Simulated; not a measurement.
# Angle-resolved view of the (211) face of bcc Ba (8-atom slab)

Aim: the bands that angle-resolved photoemission would see on the (211) face of bcc Ba (8-atom slab), and the vacuum level. Spin–orbit coupling is left out of the bands unless a step names it.

Calculated with an electronic-structure code; DFT, PBE, plane-wave PAW, default files, scalar-relativistic.

The database entry behind the starting cell differs from later determinations by our own check (0.1 to 0.3 % short, probably kX units), so it need not match the best structure at ambient conditions.

## (1) The starting structure

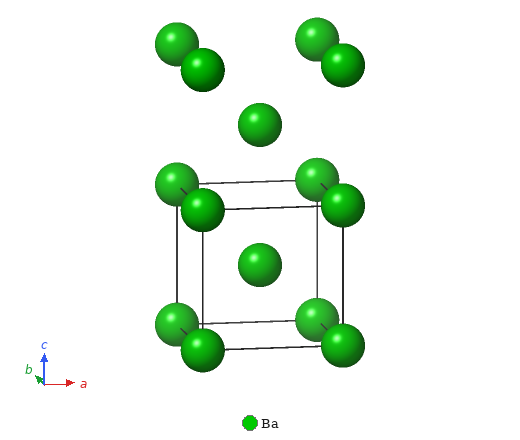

The cell as given, slightly off an axis (barium green). 1×1×2 cells are drawn. This picture shows the conventional cell, with its axes. Some periodic images of atoms are drawn too.

## (2) The crystal that the slab is cut from

The crystal itself, as given and without relaxation, is the reference for what the surface changes.

input.yaml

```yaml
crystal:
  lattice:
    - [-2.5065, 2.5065, 2.5065]
    - [2.5065, -2.5065, 2.5065]
    - [2.5065, 2.5065, -2.5065]
  atoms:
    - { symbol: Ba, position: [0.0, 0.0, 0.0] }
kpoints:
  mp_grid: { grid: [12, 12, 12] }
scf:
  occupations: { method: fermi_dirac, width: 0.05 }
  n_extra_bands: 12
hamiltonian:
  xc: pbe
  pseudopotentials: { kind: paw }
output:
  forces: true
  stress: true
  efg: { contact_densities: true }
  dos:
    projected: true
    de: 0.05
    e_range: [-30, 12]
    nscf_kmesh: { grid: [16, 16, 16] }
```

Launch:

```console
dft run input.yaml --threads 4 --pin off --max-ram 12288MiB --backend cpu --events-out ev --progress --plain --runs-dir out
```

Numbers of over 12 decimals in the logs are rounded to 6 here.

What it wrote:

```text
scf.n_extra_bands = 12 over 5 filled bands (N_el = 10.0): the run solves 17 bands
Ba: output.efg is read without spin–orbit coupling, which moves field gradients at and beside such atoms by some per cent and up to a factor of two; PAW files take it under magnetization.noncollinear and magnetization.spin_orbit
Engine: dft, aarch64-unknown-linux-gnu
Pseudopotentials: kind: paw
Pseudopotential: Ba, paw, valence charge 10, recommended cutoff 420 eV (normal), Ba.paw
Functional definition: PBE
  parameter kappa = 0.804
  parameter beta = 0.066725
  exchange = pbe_x(kappa = kappa, mu = beta*pi^2/3)
  correlation = pbe_c(beta = beta)
Crystal: 1 atoms, lattice volume = 62.989 Å³
Basis set: ecut = 420 eV, 1253 PW (Γ), exchange–correlation on 60×60×60 points (8 copies of the dense FFT grid, shifted against one another)
Bands: 17, of which v1, the nominal top of the filled ones, is band 5 counted from 1 (4 counted from 0)
Symmetry: 48 space group operations
Space group: Im-3m (ITA 229), of the structure as read, at distance tolerance 4.0e-5 Å
k-points: 72 of 1728
Non-local potential: Ba, projectors of the file, l = 0: 3, l = 1: 2, l = 2: 2, l = 3: 2
PAW form: soft (Blöchl's): semilocal exchange-correlation on the pseudo side does not see the compensation charge
PAW one-centre angular grid: Ba, 194 points (default); XC on 64 Gauss nodes
Initial density: superposition of atomic densities (neutral atoms: chi_scale 0, normalization atom), corrected by the library's trained network
Initial wavefunctions: pseudopotential atomic-orbital guess
Functional: x = pbe(κ = 0.804, μ = 0.219515), c = pbe(β = 0.066725)
SCF iter   1: F=—  HF=-5949.544987 eV  |F-HF|=—  |Δ(HF+E_count)|=         —  Δρ=1.01e-3  dr2=9.85e-4  ethr=1.77e-3  ⟨swp⟩=6.8  Hψ=9298  notcnv=0  defer=128
preconditioner: auto → Kerker (q_TF=auto, 2.008 Å⁻¹)  [metal: Δε(μ)=0.032 eV  Ē_g=5.539 eV  σ=0.050 eV  W_gap=0.16  n_scr=12 (ndim 8)  ℏωp=6.6 eV  f_vac=0.000  D(μ)=1.29/eV (n_scr^D=12)]
SCF iter   2: F=—  HF=-5949.545134 eV  |F-HF|=—  |Δ(HF+E_count)|=   1.47e-4  Δρ=6.93e-4  dr2=4.84e-4  ethr=9.85e-6  ⟨swp⟩=2.3  Hψ=2045  notcnv=0  defer=250
SCF iter   3: F=—  HF=-5949.545139 eV  |F-HF|=—  |Δ(HF+E_count)|=   4.26e-6  Δρ=1.10e-4  dr2=9.02e-6  ethr=4.84e-6  ⟨swp⟩=2.9  Hψ=1167  notcnv=0  defer=250
SCF iter   4: F=—  HF=-5949.545140 eV  |F-HF|=—  |Δ(HF+E_count)|=   1.19e-6  Δρ=5.18e-5  dr2=1.12e-6  ethr=9.02e-8  ⟨swp⟩=2.0  Hψ=1117  notcnv=0  defer=250
iter 5 did not close the SCF: its close was put off for the readings that it lacked (scf_convergence_deferred on its scf_iter line)
SCF iter   5: F=-5949.545141 eV  HF=-5949.545141 eV  |F-HF|=2.91e-8  |Δ(HF+E_count)|=   1.04e-6  Δρ=6.89e-6  dr2=3.04e-8  ethr=1.12e-8  ⟨swp⟩=2.9  Hψ=1200  notcnv=0  defer=250
SCF iter   6: F=-5949.545141 eV  HF=-5949.545141 eV  |F-HF|=1.67e-9  |Δ(HF+E_count)|=   3.16e-8  Δρ=1.38e-6  dr2=1.44e-9  ethr=3.04e-10  ⟨swp⟩=7.0  Hψ=7452  notcnv=0
SCF 1 converged in 6 iterations: F = -5949.545141 eV  dr2 = 1.44e-9
  greatest PAW one-centre occupation: 0.959 electrons in one spin orbital (limit 2), on the Ba atom at site 0 (counted from 0), in its partial waves of l = 0
NSCF: frozen V_eff on 145 k-points
SCF converged after 6 iterations
Free energy (F): -5949.545141 eV
Harris-Foulkes:  -5949.545141 eV  (|F-HF|=1.67e-9)
Internal energy: -5949.534548 eV  (E = F + TS)
E sigma→0 (E₀):  -5949.539845 eV
Entropy (-TS):   -0.010593 eV (-10.593 meV/atom)
Fermi energy:    5.832746 eV
--- Per-component energies (eV) ---
  E_band       = -84.883850
  E_kinetic    = 166.388448
  E_local      = -376.990682  (includes V_loc(G=0)·N_el)
  E_nonlocal   = 57.096323
  E_hartree    = 118.978069
  E_xc         = -166.502491
  E_vxc        = -133.566693  (∫ρ·V_xc dr)
  E_paw        = -5225.826461  (= ΣΔE_a)
  E_vpaw       = -35.767501  (= ΣTr[D̂ρ^β])
  E_aug_tail   = -0.000002  (compensation charges beyond the density's cutoff)
  E_ewald      = -522.677753
  E_smearing   = -0.010593  (= −TS)
  E_closure    = 0.000000  (closes the sum)
  Σ components = -5949.545141   (vs F -5949.545141, Δ=0.00e0)
--- Forces (eV/Å), atoms counted from 1 ---
  atom   1  Ba     0.00000000    -0.00000000    -0.00000000
  max |Σ_I F_I| component: 3.70e-32 eV/Å
--- Stress (GPa, compression-positive) ---
        0.038890       0.000000      -0.000000
       -0.000000       0.038890      -0.000000
        0.000000       0.000000       0.038890
  P = ⅓ Tr σ = 0.0389 GPa (0.389 kbar)
--- PAW observables at the nuclei: V_zz in 10²¹ V/m², potentials from the cell's mean, atoms counted from 1 ---
  atom   1  Ba V_zz =    -0.000000   η = 0.0000   by run symmetry: forbidden
            electrostatic potential = -9618.601009 V   contact ρ = 2065512.012695 e/Å³
--- Band table (eV; the first three rows and the last of 72) ---
  k-point 0: bands = [... 1 lower, -7.9828, -7.9828, -7.9828, 3.0947, 7.6737, 7.6737, 7.6737, 9.0741, ... 8 higher]
  k-point 1: bands = [... 1 lower, -8.0160, -7.9930, -7.9830, 3.2246, 7.5603, 7.6064, 7.7987, 8.8673, ... 8 higher]
  k-point 2: bands = [... 1 lower, -8.1046, -8.0206, -7.9836, 3.5888, 7.2944, 7.3352, 8.1668, 8.7022, ... 8 higher]
  k-point 71: bands = [... 1 lower, -8.3023, -8.3023, -8.3023, 5.2970, 5.2970, 9.8619, 9.8619, 9.8619, ... 8 higher]
```

Run time: 3.1 s. Hardware: 4 threads of Arm Neoverse V1, shared host; peak memory 0.41 GiB; 9.5 s of CPU time.

Reading the cycles: dr2 is the Hartree energy of the density residual (eV), the measure of convergence; HF is the Harris–Foulkes estimate of the energy, which meets the free energy F at convergence.

This step gave:

```yaml
free_energy: -5949.5451 eV
energy_at_zero_smearing: -5949.5398 eV
smearing_term_ts: 0.01059 eV
fermi_energy: 5.833 eV
symmetry_operations: 48
pressure: 0.03889 GPa
zero_of_energy: Fermi level
share_of_occupied_states_in_no_projected_shell: 0.0594 of the occupied states in the window
dos_at_the_fermi_level: 1.199 states/eV/cell
```

The DOS has structure finer than the step of the table below, so its rows give means over 2.5 eV, whole bins alone (the curve runs from -30.0 to 6.42 eV). Peaks (eV: height): total -28.77: 15.4, -14.18: 13.3, -13.88: 18.4, 3.73: 5.61; Ba 5d* 0.72: 4.18, 3.73: 5.39, 5.62: 5.71; Ba 6s -28.77: 0.152, -14.18: 0.201, -0.78: 1.08, 3.73: 0.222; Ba 6p -0.88: 0.0245, 0.93: 0.00654; Ba 5s -28.77: 15.2.

* holds the states left over by the projection beside any projected weight of its own. Table of DOS by E, zero at the Fermi level; means over each step; values in states/eV/cell:

| E (eV) | total | Ba 5d* | Ba 6s | Ba 6p | Ba 5s | Ba 5p |
| --- | --- | --- | --- | --- | --- | --- |
| -27.5 | 0.230 | 0 | 0.00228 | 0 | 0.228 | 0 |
| -25.0 | 0 | 0 | 0 | 0 | 0 | 0 |
| -22.5 | 0 | 0 | 0 | 0 | 0 | 0 |
| -20.0 | 0 | 0 | 0 | 0 | 0 | 0 |
| -17.5 | 0 | 0 | 0 | 0 | 0 | 0 |
| -15.0 | 2.37 | 0 | 0.0159 | 0 | 0 | 2.35 |
| -12.5 | 0.0332 | 0 | 8.8e-6 | 0 | 0 | 0.0332 |
| -10.0 | 0 | 0 | 0 | 0 | 0 | 0 |
| -7.5 | 0 | 0 | 0 | 0 | 0 | 0 |
| -5.0 | 0 | 0 | 0 | 0 | 0 | 0 |
| -2.5 | 0.146 | 0.00321 | 0.139 | 0.00425 | 0 | 0 |
| 0.0 | 1.93 | 1.46 | 0.465 | 0.0107 | 0 | 0 |
| 2.5 | 1.86 | 1.81 | 0.0571 | 8.7e-4 | 0 | 0 |
| 5.0 | 2.59 | 2.53 | 0.0639 | 5.9e-4 | 0 | 0 |

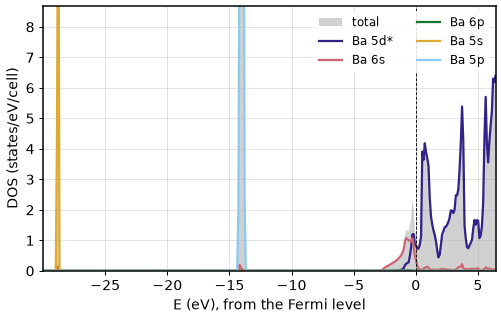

DOS against E. The peaks of deep states run off the scale.

The spectra weight each projected shell by its atomic cross section (Dirac–Hartree–Slater) and angular factor, for linear light with the analyser at 30° from the polarisation. Broadening, on top of any smearing of the DOS itself: a Gaussian of 0.3 eV and a Lorentzian of 0.1 eV plus 0.08 times the binding energy (full widths), Fermi edge at 300 K. Curves are cut 10 eV under the photon energy, above any shell that the free atom's threshold puts out of reach, or at the lower edge of the window: 11.2 eV at 21.2 eV, 30 eV at 60 eV, 30 eV at 100 eV, 30 eV at 1486.7 eV and 30 eV at 5414.7 eV. Dipole terms alone, which is rough above 3 keV; no background, satellites or final-state effects.

Share of each shell in the spectrum's area (%), by photon energy:

| shell | 21.2 eV | 60 eV | 100 eV | 1486.7 eV | 5414.7 eV |
| --- | --- | --- | --- | --- | --- |
| Ba 5s | 0.0 | 15.7 | 41.5 | 21.0 | 27.4 |
| Ba 6s | 2.3 | 3.1 | 5.1 | 1.9 | 2.4 |
| Ba 5p | 0.0 | 74.2 | 52.0 | 74.8 | 69.5 |
| Ba 5d* | 97.4 | 7.0 | 1.3 | 2.3 | 0.7 |

At the Fermi level the DOS is 1.20 states/eV a cell.

## (3) Relaxation

System of this step: Ba. The cell holds 8 atoms: 8 Ba. Its edges and angles: a = 8.313 Å, b = 11.209 Å, c = 30.326 Å, α = 90.0°, β = 90.0°, γ = 160.7°. It derives from Ba. How the cell was made: stoichiometric; both faces alike. Regions: L1, 1 atom (1 Ba); L2, 1 atom (1 Ba); L3, 1 atom (1 Ba); mid, 2 atoms (2 Ba); rest, 3 atoms (3 Ba). Vacuum lies along c.

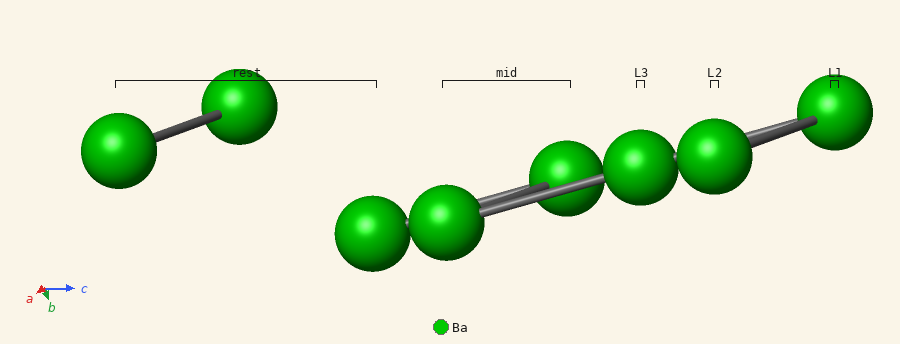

The cell of this step (barium green).

The cut or typed positions aren't at rest, and spectra shift with geometry, so the relaxation comes first. 2 atoms are held to stand for the bulk.

input.yaml

```yaml
crystal:
  lattice:
    - [8.313120037, 0.0, 0.0]
    - [-10.5803345926, 3.7023458657, 0.0]
    - [0.0, 0.0, 30.3258407607]
  atoms:
    - { symbol: Ba, position: [0.083333333, 0.083333333, 0.736198575] }
    - { symbol: Ba, position: [0.75, 0.25, 0.668713268] }
    - { symbol: Ba, position: [0.416666667, 0.416666667, 0.601227961] }
    - { symbol: Ba, position: [0.083333333, 0.583333333, 0.533742654] }
    - { symbol: Ba, position: [0.75, 0.75, 0.466257346] }
    - { symbol: Ba, position: [0.416666667, 0.916666667, 0.398772039] }
    - { symbol: Ba, position: [0.083333333, 0.083333333, 0.331286732] }
    - { symbol: Ba, position: [0.75, 0.25, 0.263801425] }
kpoints:
  mp_grid: { grid: [12, 12, 1] }
scf:
  occupations: { method: fermi_dirac, width: 0.05 }
  n_extra_bands: 8
hamiltonian:
  xc: pbe
  pseudopotentials: { kind: paw }
output:
  forces: true
  write_potential: true
  volumetric_format: []
relax:
  f_tol: 0.03
  max_steps: 45
  constraints: [{ sites: [3, 4] }]
```

What it wrote:

```text
basis.fft_grid_basis auto: the FFT boxes are laid along the combinations [[1, 1, 0], [-2, -1, 0], [0, 0, 1]] of the cell's own vectors, 4.341, 7.089 and 30.326 Å long. The dense box has 30×48×216 points. Along the cell's own vectors, as sized, it would have 60×75×216, 3.12 times as many. basis.fft_grid_basis: typed keeps the cell's own vectors: state it where this run's energies or levels are differenced outside the  [...]
[...]
Crystal: 8 atoms, lattice volume = 933.370 Å³
Basis set: ecut = 420 eV, 18233 PW (Γ), FFT grids on a1+a2, −2a1−a2, a3, exchange–correlation on 60×96×432 points (8 copies of the dense FFT grid, shifted against one another)
Bands: 48, of which v1, the nominal top of the filled ones, is band 40 counted from 1 (39 counted from 0)
Symmetry: 4 space group operations
[...]
k-points: 49 of 144
[...]
SCF iter   1: F=—  HF=-47594.869767 eV  |F-HF|=—  |Δ(HF+E_count)|=         —  Δρ=1.16e-3  dr2=2.39e-1  ethr=1.77e-3  ⟨swp⟩=19.2  Hψ=17807  notcnv=0
[...]
SCF iter   6: F=-47594.869102 eV  HF=-47594.869104 eV  |F-HF|=1.50e-6  |Δ(HF+E_count)|=   1.09e-6  Δρ=7.30e-6  dr2=3.10e-6  ethr=2.08e-8  ⟨swp⟩=14.6  Hψ=26623  notcnv=0
SCF 1 converged in 6 iterations: F = -47594.869102 eV  dr2 = 3.10e-6
[...]
relax step   1: F+E_penalty+E_count = -47594.86910250 eV  Δ(F+E_penalty+E_count) = +0.000e0 eV  max|allowed force component| = 1.194e-1 eV/Å  Δτ_max = 0.0000 Å  (6 SCF iters, dr2 threshold 2.25e-5 eV, accepted)
[...]
iter 1 solved again at ethr=7.70e-6 eV; its pass at ethr=3.10e-3 eV (dr2=6.16e-3 eV) is discarded
[...]
SCF iter   7: F=-47594.893459 eV  HF=-47594.893459 eV  |F-HF|=2.23e-9  |Δ(HF+E_count)|=   1.73e-8  Δρ=1.08e-6  dr2=1.99e-8  ethr=1.25e-10  ⟨swp⟩=14.3  Hψ=20568  notcnv=0
SCF 2 converged in 7 iterations: F = -47594.893459 eV  dr2 = 1.99e-8
[...]
relax step   2: F+E_penalty+E_count = -47594.89345945 eV  Δ(F+E_penalty+E_count) = -2.436e-2 eV  max|allowed force component| = 9.571e-2 eV/Å  Δτ_max = 0.0527 Å  (7 SCF iters, accepted)
SCF iter   1: F=—  HF=-47594.925360 eV  |F-HF|=—  |Δ(HF+E_count)|=         —  Δρ=1.43e-3  dr2=8.03e-2  ethr=1.44e-3  ⟨swp⟩=8.2  Hψ=7377  notcnv=0
[...]
SCF iter   8: F=-47594.929970 eV  HF=-47594.929970 eV  |F-HF|=6.19e-8  |Δ(HF+E_count)|=   1.13e-8  Δρ=1.52e-6  dr2=7.85e-8  ethr=1.25e-10  ⟨swp⟩=12.3  Hψ=19261  notcnv=0
SCF 3 converged in 8 iterations: F = -47594.929970 eV  dr2 = 7.85e-8
relax step   3: F+E_penalty+E_count = -47594.92996950 eV  Δ(F+E_penalty+E_count) = -3.651e-2 eV  max|allowed force component| = 9.971e-3 eV/Å  Δτ_max = 0.1944 Å  (8 SCF iters, accepted)
NSCF: frozen V_eff on 49 k-points
the band table was solved once a step of the walk had ended and its energy, with any forces and stress, was formed, with the checks that follow a solve (13920 applications of the Hamiltonian). They found nothing against the state; the energy, forces and stress were not computed again (output.eigenvalues in the input reference)
WARN: The output density's exchange-correlation potential varies sharply where the density is thin. Do not read a vacuum level from v_tot or v_xc, or from such a field of the output density. On a cell that repeats whose density bears no net charge and no dipole along the vacuum's axis use v_es (v_loc + v_h of the components); under efield.dipole_correction with no amplitude use v_es + v_field, which holds any externa [...]
SCF converged after 8 iterations
Free energy (F): -47594.929970 eV
[...]
Internal energy: -47594.834777 eV  (E = F + TS)
E sigma→0 (E₀):  -47594.882373 eV
Entropy (-TS):   -0.095192 eV (-11.899 meV/atom)
Fermi energy:    2.154454 eV
[...]
--- Forces (eV/Å), atoms counted from 1 ---
  atom   1  Ba     0.00564413    -0.00921682     0.00023726
  atom   2  Ba    -0.00610592     0.00997092    -0.00330448
  atom   3  Ba    -0.00137333     0.00224264    -0.00857446
  atom   4  Ba     0.00131069    -0.00214035     0.03487349
  atom   5  Ba    -0.00131069     0.00214035    -0.03487349
  atom   6  Ba     0.00137333    -0.00224264     0.00857446
  atom   7  Ba     0.00610592    -0.00997092     0.00330448
  atom   8  Ba    -0.00564413     0.00921682    -0.00023726
  max |Σ_I F_I| component: 1.73e-18 eV/Å
--- Band table (eV; the first three rows and the last of 49) ---
  k-point 0: bands = [... 36 lower, 1.4150, 1.6205, 1.8655, 1.9972, 2.4605, 2.6009, 2.6347, 2.6921, ... 4 higher]
  k-point 1: bands = [... 36 lower, 1.4796, 1.6894, 1.9035, 2.0470, 2.3995, 2.5428, 2.6536, 2.6657, ... 4 higher]
  k-point 2: bands = [... 36 lower, 1.6379, 1.8453, 1.9702, 2.1097, 2.3881, 2.4256, 2.5921, 2.6684, ... 4 higher]
  k-point 48: bands = [... 36 lower, 1.0844, 1.0844, 1.2531, 1.2531, 2.3477, 2.3477, 2.8554, 2.8554, ... 4 higher]
--- Relaxed structure (3 steps of the walk, 3 accepted, 0 SCFs on fresh bases) ---
  F+E_penalty+E_count = -47594.92996950 eV   max|allowed force component| = 9.971e-3 eV/Å
  atoms:
    - { symbol: Ba, position: [0.126921, 0.126921, 0.732696] }
    - { symbol: Ba, position: [0.693319, 0.193319, 0.668309] }
    - { symbol: Ba, position: [0.421281, 0.421281, 0.600780] }
    - { symbol: Ba, position: [0.083333, 0.583333, 0.533742654] }
    - { symbol: Ba, position: [0.750000, 0.750000, 0.466257] }
    - { symbol: Ba, position: [0.412052, 0.912052, 0.399220] }
    - { symbol: Ba, position: [0.140014, 0.140014, 0.331691] }
    - { symbol: Ba, position: [0.706413, 0.206413, 0.267304] }
```

Wall time 2.2 min (4 threads); peak memory 2.4 GiB; 8.8 min of CPU time.

The steps of the relaxation:

| step | energy less that of the first step (eV) | largest force component (eV/Å) |
| --- | --- | --- |
| 1 | 0.0000 | 0.1194 |
| 2 | -0.0244 | 0.0957 |
| 3 | -0.0609 | 0.0100 |

Forces are held to the 4 operations that the run works with; a distortion that breaks them can't arise in this run.

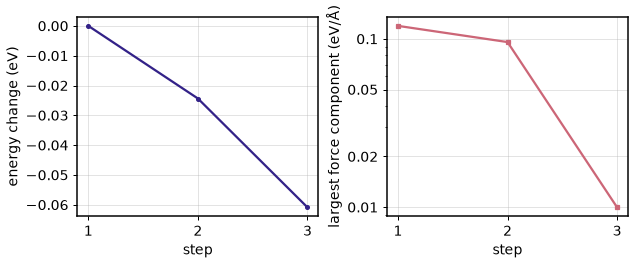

Energy and largest force along the relaxation.

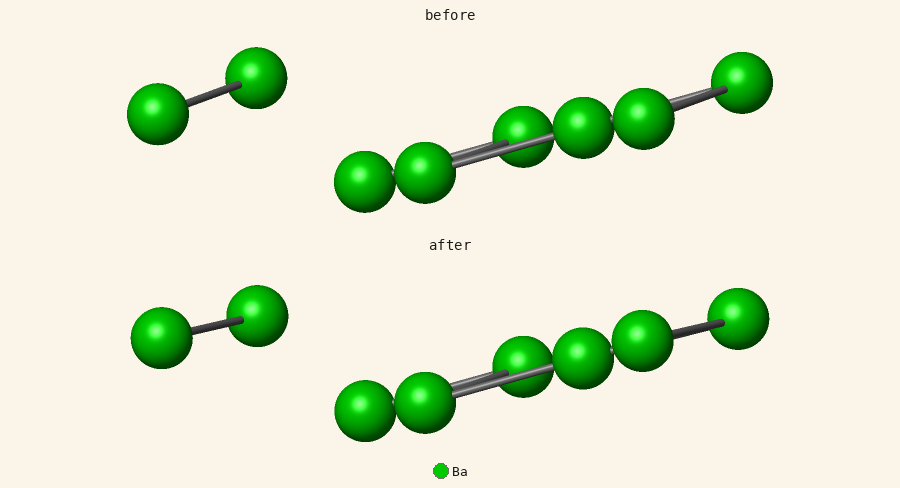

Before and after, at one scale.

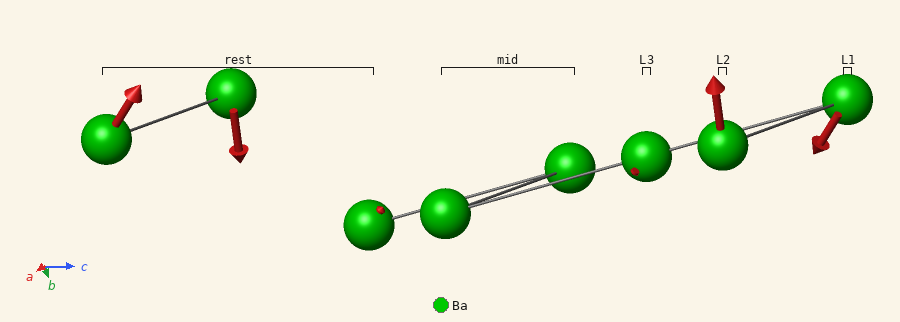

Displacements in the relaxation, exaggerated; the longest in the cell stands for 0.25 Å.

The atoms that moved most (Å):

| atom | dx | dy | dz | length |
| --- | --- | --- | --- | --- |
| Ba7 | -0.129 | 0.210 | 0.012 | 0.246 |
| Ba2 | 0.129 | -0.210 | -0.012 | 0.246 |
| Ba1 | -0.099 | 0.161 | -0.106 | 0.217 |
| Ba8 | 0.099 | -0.161 | 0.106 | 0.217 |
| Ba6 | 0.010 | -0.017 | 0.014 | 0.024 |
| Ba3 | -0.010 | 0.017 | -0.014 | 0.024 |

This step gave:

```
free energy               : -47594.9300 eV
energy at zero smearing   : -47594.8824 eV
smearing term TS          : 0.09519 eV
Fermi energy              : 2.154 eV
symmetry operations       : 4
work function, upper face : 2.353 eV
work function, lower face : 2.353 eV
```

The relaxation ends 7.6 meV an atom lower, with a largest force component of 0.0100 eV/Å on the free atoms.

(Part 1 of 3 ends here.)

[Logs are printed without paths, hosts, clocks, repeated set-up lines and the standing remarks that a program may print on its own settings, such as how far it seeks lower states.]

[Hosts, paths, dates, database ids (printed as entryN), source tags and the programs' standing remarks are cut or masked in the printed files.]

[Maps of the electrostatic potential energy from the program leave out the sawtooth potential of an applied field or a dipole correction, so their vacuum need not be flat; work functions include it.]
